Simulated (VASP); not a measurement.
# Atomic motion in the optical modes of KMgF₃

KMgF₃ in the cubic space group Pm3̄m. The arrows show how the atoms move in three of the vibrations at the zone centre; half a period later all arrows turn round. Modes computed with PBEsol in VASP (8 × 8 × 8 k-points), at the computed lattice constants.

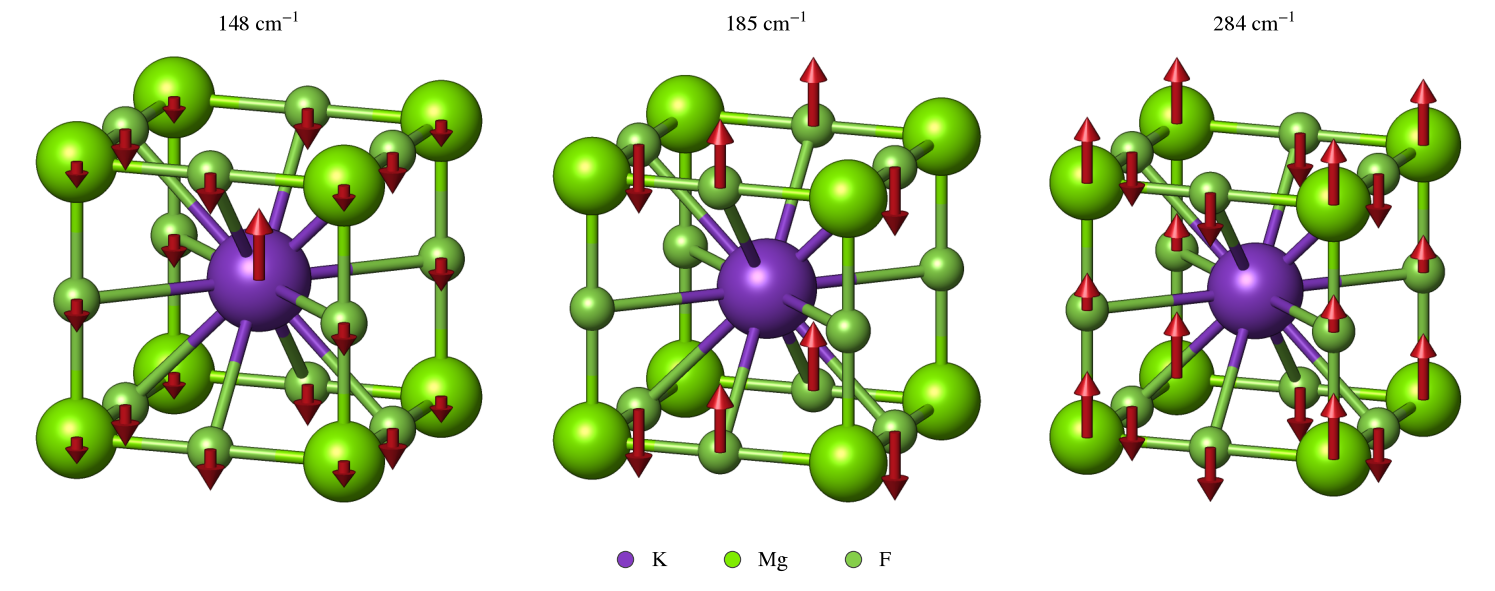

The mode at 148 cm⁻¹ is threefold, so the motion can also point elsewhere; in it K has 67 % of the kinetic energy. It absorbs infrared light. The mode at 185 cm⁻¹ is threefold, so the motion can also point elsewhere; in it the K atom and the Mg atom stay at rest and the F atoms move. It absorbs no infrared light. The mode at 284 cm⁻¹ is threefold, so the motion can also point elsewhere; in it F has 56 % of the kinetic energy. The electric field that a polar vibration sets up near the zone centre splits off a longitudinal mode at a higher frequency, which isn't drawn here.

Run time: 1.8 min on 8 MPI ranks of Intel Xeon 6975P-C (Granite Rapids), shared host (VASP, DFPT phonons and dielectric response, PBEsol, KMgF3, 5 atoms, k-mesh 8×8×8, cutoff 560 eV).
